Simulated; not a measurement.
# PH4 (doublet): one geometry, many settings at distance P1–H2 = 4.046 Å

What do other methods and options give for PH4 (doublet) at this geometry, and how long do they take?

Method: the settings change from run to run; program: unnamed code, Gaussian basis.

15 further runs of the same task are left out: 11 that didn't finish, 4 set aside as unsound or not needed.

## Step 1: The system

The geometry derives from a PBE0/def2-TZVP stationary point (not a proven minimum). One bond is set to the value named and the two fragments are kept rigid.

5 atoms, charge 0, spin multiplicity 2.

Atoms are counted from 1 here; the program's logs count them from 0.

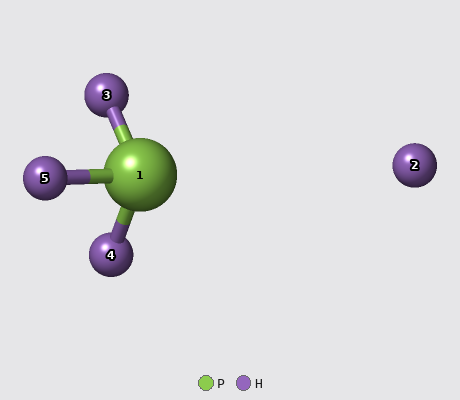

The geometry (phosphorus green, hydrogen purple); atoms are numbered from 1 in the order of the file.

## Step 2: NEVPT2(3,7)/6-31G

in.yaml

```yaml
crystal:
  periodic: [false, false, false]
  atoms:
    - {symbol: P, position_ang: [0.040073, 0.000000, 0.072547]}
    - {symbol: H, position_ang: [0.348897, 0.000000, -3.961650]}
    - {symbol: H, position_ang: [-0.868184, 1.078238, 0.072547]}
    - {symbol: H, position_ang: [-0.868184, -1.078238, 0.072547]}
    - {symbol: H, position_ang: [0.156023, 0.000000, 1.587215]}
basis:
  gaussian: {orbitals: 6-31G}
magnetization: {spin_polarized: false, initial_magnetization: 1}
correlation: {method: sc_nevpt2, electrons: outside_noble_gas, active_space: {window: {electrons: 3, orbitals: 7}, states: [{multiplicity: 2, weights: [1, 1, 0.5]}], root: 1}}
scf: {lower_state_search: full}
```

The run is started by

```bash
> dft run in.yaml --threads 1 --pin off --events-out ev --progress --plain --max-ram 2393MiB
```

What it wrote:

```text
Functional definition: HF
  name "HF"
  cite "Fock, Z. Phys. 61, 126 (1930) doi:10.1007/BF01340294"
  parent pbe
  exchange = exact_x
  correlation = 0
439 factors; integrals over basis functions are off by at most 2.5e-7 eV
mean field evaluation 1: about -9329.9291 eV, gradient 9.8e0 eV
mean field evaluation 2: about -9329.9300 eV, gradient 9.7e0 eV
mean field evaluation 4: about -9330.5240 eV, gradient 1.1e0 eV
mean field evaluation 8: about -9330.5401 eV, gradient 1.0e-4 eV
mean field evaluation 16: about -9312.0445 eV, gradient 3.1e1 eV
mean field evaluation 32: about -9330.4482 eV, gradient 3.4e0 eV
mean field -9330.54012445 eV, -342.8910251064 hartree, gradient 1.4e-6 eV, S^2 0.750000; 3 other end points of the search recorded, 0 dependent functions left out
reference -9330.54012445 eV, -342.8910251064 hartree; 10, 9 occupied and 11, 12 virtual orbitals, 439 factors
state -9330.71800030 eV, -342.8975619233 hartree
state -9324.85172684 eV, -342.6819803500 hartree
state -9323.94918077 eV, -342.6488123935 hartree
state -9330.71800030 eV, -342.8975619233 hartree; corrected -9332.31465876 eV, -342.9562380395 hartree
state -9324.85172684 eV, -342.6819803500 hartree; corrected -9326.37641871 eV, -342.7380117427 hartree
state -9323.94918077 eV, -342.6488123935 hartree; corrected -9325.48785493 eV, -342.7053576261 hartree
Total energy: -9326.37641871 eV, -342.7380117427 hartree
```

Wall time 5.5 s (1 thread of Intel Xeon Platinum 8259CL at 2.50GHz, shared host).

From the report: 75 determinants; active occupations (of the averaged states) 1.39, 1.03, 0.37, 0.20, 0.00, 0.00, 0.00.

## Step 3: HF/6-31G

Edit in.yaml of step 2 so:

```diff
@@ -11,3 +11,4 @@
 magnetization: {spin_polarized: false, initial_magnetization: 1}
-correlation: {method: sc_nevpt2, electrons: outside_noble_gas, active_space: {window: {electrons: 3, orbitals: 7}, states: [{multiplicity: 2, weights: [1, 1, 0.5]}], root: 1}}
-scf: {lower_state_search: full}
+hamiltonian: {xc: hf}
+accuracy: high
+output: {forces: true, orbitals: {seedname: orbitals}}
```

Launched as before.

What it wrote (excerpt; [...] marks lines left out):

```text
Functional definition: HF
  name "HF"
  cite "Fock, Z. Phys. 61, 126 (1930) doi:10.1007/BF01340294"
  parent pbe
[...]
454 factors; integrals over basis functions are off by at most 3.6e-9 eV
[...]
mean field -9330.54012447 eV, -342.8910251070 hartree, gradient 9.4e-9 eV, S^2 0.750000; 0 other end points of the search recorded, 0 dependent functions left out
[...]
reference -9330.54012447 eV, -342.8910251070 hartree; 10, 9 occupied and 11, 12 virtual orbitals, 454 factors
Total energy: -9330.54012447 eV, -342.8910251070 hartree
Atom 0 at     0.040073     0.000000     0.072547 Å, force     0.707777    -0.000000     1.956537 eV/Å
Atom 1 at     0.348897     0.000000    -3.961650 Å, force    -0.000692    -0.000000    -0.006221 eV/Å
Atom 2 at    -0.868184     1.078238     0.072547 Å, force    -0.424404     0.144066    -0.217494 eV/Å
Atom 3 at    -0.868184    -1.078238     0.072547 Å, force    -0.424404    -0.144066    -0.217494 eV/Å
Atom 4 at     0.156023     0.000000     1.587215 Å, force     0.141724     0.000000    -1.515328 eV/Å
Dipole moment:    -0.233725    -0.000000     0.106667 e Å
```

It took 0.78 s on 1 thread of Intel Xeon Platinum 8259CL at 2.50GHz, shared host.

## Step 4: CCSDT(Q) on ROHF/6-31G

Edit in.yaml of step 3 so:

```diff
@@ -9,6 +9,4 @@
 basis:
-  gaussian: {orbitals: 6-31G}
+  gaussian: {orbitals: 6-31G, point_charges: [{charge: 1.00, position_ang: [3.969, 0.689, 0.324]}]}
 magnetization: {spin_polarized: false, initial_magnetization: 1}
-hamiltonian: {xc: hf}
-accuracy: high
-output: {forces: true, orbitals: {seedname: orbitals}}
+correlation: {method: ccsdt_q, electrons: outside_noble_gas}
```

The command is unchanged.

What it wrote (excerpt; [...] marks lines left out):

```text
Functional definition: HF
  name "HF"
  cite "Fock, Z. Phys. 61, 126 (1930) doi:10.1007/BF01340294"
  parent pbe
[...]
439 factors; integrals over basis functions are off by at most 2.5e-7 eV
[...]
mean field -9330.86064228 eV, -342.9028039192 hartree, gradient 4.4e-6 eV, S^2 0.750000; 0 other end points of the search recorded, 0 dependent functions left out
5 core orbitals not correlated: weight in the atoms' cores, before any rotation towards them, 1.000 or more for the frozen orbitals, at most 0.000 for the correlated occupied ones
reference -9330.86064228 eV, -342.9028039192 hartree; 5, 4 occupied and 11, 12 virtual orbitals, 439 factors
second order -1.77337580 eV of doubles, -0.00002331 eV of singles
cycle   1  -2.17632235 eV  change   -4.0e-1 eV  update   5.3e-2
[...]
cycle  12  -2.40052404 eV  change   -8.4e-8 eV  update   8.5e-7
perturbative correction -0.00162271 eV, -0.0000596336 hartree
Total energy: -9333.26278903 eV, -342.9910811841 hartree
```

It took 1.3 s on 1 thread of Intel Xeon Platinum 8259CL at 2.50GHz, shared host.

From the report: correlation -2.4021 eV; T1 0.006; largest double amplitude 0.06.

## Step 5: MRCISD+Q(3,9)/6-31G

Edit in.yaml of step 4 so:

```diff
@@ -9,4 +9,4 @@
 basis:
-  gaussian: {orbitals: 6-31G, point_charges: [{charge: 1.00, position_ang: [3.969, 0.689, 0.324]}]}
+  gaussian: {orbitals: 6-31G}
 magnetization: {spin_polarized: false, initial_magnetization: 1}
-correlation: {method: ccsdt_q, electrons: outside_noble_gas}
+correlation: {method: fic_mrcisd_q, electrons: outside_noble_gas, active_space: {window: {electrons: 3, orbitals: 9}, states: [{multiplicity: 2, weights: [1, 1]}]}}
```

Launched as before.

What it wrote (excerpt; [...] marks lines left out):

```text
Functional definition: HF
  name "HF"
  cite "Fock, Z. Phys. 61, 126 (1930) doi:10.1007/BF01340294"
  parent pbe
[...]
439 factors; integrals over basis functions are off by at most 2.5e-7 eV
[...]
mean field -9330.54012445 eV, -342.8910251064 hartree, gradient 1.4e-6 eV, S^2 0.750000; 0 other end points of the search recorded, 0 dependent functions left out
reference -9330.54012445 eV, -342.8910251064 hartree; 10, 9 occupied and 11, 12 virtual orbitals, 439 factors
state -9330.74082665 eV, -342.8984007759 hartree
state -9324.88562151 eV, -342.6832259560 hartree
contracted CI cycle   1: correlation 0.00000000 eV, 0.0000000000 hartree, residual 9.78e0 eV
contracted CI cycle   2: correlation -1.94951802 eV, -0.0716434657 hartree, residual 2.26e0 eV
contracted CI cycle   3: correlation -2.07271787 eV, -0.0761709769 hartree, residual 7.82e-1 eV
[...]
contracted CI cycle   3: correlation -2.03988774 eV, -0.0749644916 hartree, residual 7.64e-1 eV
contracted CI cycle   4: correlation -2.05384235 eV, -0.0754773141 hartree, residual 2.58e-1 eV
contracted CI cycle   5: correlation -2.05544055 eV, -0.0755360469 hartree, residual 1.03e-1 eV
contracted CI cycle   6: correlation -2.05578257 eV, -0.0755486160 hartree, residual 5.05e-2 eV
contracted CI cycle   7: correlation -2.05585422 eV, -0.0755512490 hartree, residual 2.23e-2 eV
contracted CI cycle   8: correlation -2.05586676 eV, -0.0755517098 hartree, residual 9.11e-3 eV
contracted CI cycle   9: correlation -2.05586878 eV, -0.0755517841 hartree, residual 3.84e-3 eV
contracted CI cycle  10: correlation -2.05586920 eV, -0.0755517994 hartree, residual 1.69e-3 eV
contracted CI cycle  11: correlation -2.05586929 eV, -0.0755518028 hartree, residual 7.82e-4 eV
state -9324.88562151 eV, -342.6832259560 hartree; corrected -9327.06826151 eV, -342.7634364966 hartree
Total energy: -9330.00399181 eV, -342.8713225953 hartree
```

Run time: 16 s. Hardware: 1 thread of Intel Xeon Platinum 8259CL at 2.50GHz, shared host; peak memory 0.33 GiB.

From the report: 232 determinants; active occupations (of the averaged states) 1.49, 1.05, 0.45, 0.00, 0.00, 0.00, 0.00, 0.00, 0.00.

## Step 6: CCSDT on UHF/6-31++G**

in.yaml

```yaml
crystal:
  periodic: [false, false, false]
  atoms:
    - {symbol: P, position_ang: [0.040073, 0.000000, 0.072547]}
    - {symbol: H, position_ang: [0.348897, 0.000000, -3.961650]}
    - {symbol: H, position_ang: [-0.868184, 1.078238, 0.072547]}
    - {symbol: H, position_ang: [-0.868184, -1.078238, 0.072547]}
    - {symbol: H, position_ang: [0.156023, 0.000000, 1.587215]}
basis:
  gaussian: {orbitals: "6-31++G**"}
magnetization: {spin_polarized: true, initial_magnetization: 1}
correlation: {method: ccsdt, electrons: valence, diis_vectors: 4}
```

Same command.

What it wrote (excerpt; [...] marks lines left out):

```text
Functional definition: HF
  name "HF"
  cite "Fock, Z. Phys. 61, 126 (1930) doi:10.1007/BF01340294"
  parent pbe
[...]
785 factors; integrals over basis functions are off by at most 2.3e-7 eV
[...]
mean field -9332.09539042 eV, -342.9481800765 hartree, gradient 3.2e-6 eV, S^2 0.750015; 0 other end points of the search recorded, 0 dependent functions left out
5 core orbitals not correlated: weight in the atoms' cores, before any rotation towards them, 1.000 or more for the frozen orbitals, at most 0.000 for the correlated occupied ones
reference -9332.09539042 eV, -342.9481800765 hartree; 5, 4 occupied and 37, 38 virtual orbitals, 785 factors
second order -3.42233313 eV of doubles, -0.00000000 eV of singles
cycle   1  -3.94593092 eV  change   -5.2e-1 eV  update   5.9e-2
[...]
cycle  15  -4.25807601 eV  change    1.8e-7 eV  update   7.5e-7
Total energy: -9336.35346644 eV, -343.1046614839 hartree
```

Run time: 14 s. Hardware: 1 thread of Intel Xeon Platinum 8259CL at 2.50GHz, shared host.

From the report: ⟨S²⟩ of the determinant 0.750 (pure doublet: 0.75); correlation -4.2581 eV; T1 0.009; largest double amplitude 0.04.

## Step 7: The runs in one table

Where basis and cores are those of an earlier FCI/6-31G run (-9332.9279 eV), and the state is the same kind, the miss against it is given.

```tsv
level	correlated	functions	energy (eV)	from FCI (meV)	time
NEVPT2(3,7)/6-31G (excited root 1 of an average)	outside noble gas	21	-9326.3764		5.5 s
HF/6-31G		21	-9330.5401	2387.8	0.78 s
CCSDT(Q) on ROHF/6-31G (beside a point charge)	outside noble gas	21	-9333.2628		1.3 s
MRCISD+Q(3,9)/6-31G (mean of several states)	outside noble gas	21	-9330.0040		16 s
CCSDT on UHF/6-31++G**	valence	47	-9336.3535		14 s
```

## Step 8: Summary of results

| quantity | value |
| --- | --- |
| runs | 5 |
| quickest | HF/6-31G, 0.78 s |
| slowest | MRCISD+Q(3,9)/6-31G (mean of several states), 16 s |

In words: Total energies in different bases, with other cores or another treatment of relativity can't be set against each other. MRCISD+Q(3,9)/6-31G (mean of several states) took 20 times as long as HF/6-31G; the jobs differ in more than the method. Hartree-Fock, CASSCF and CASCI lack dynamic correlation by design.
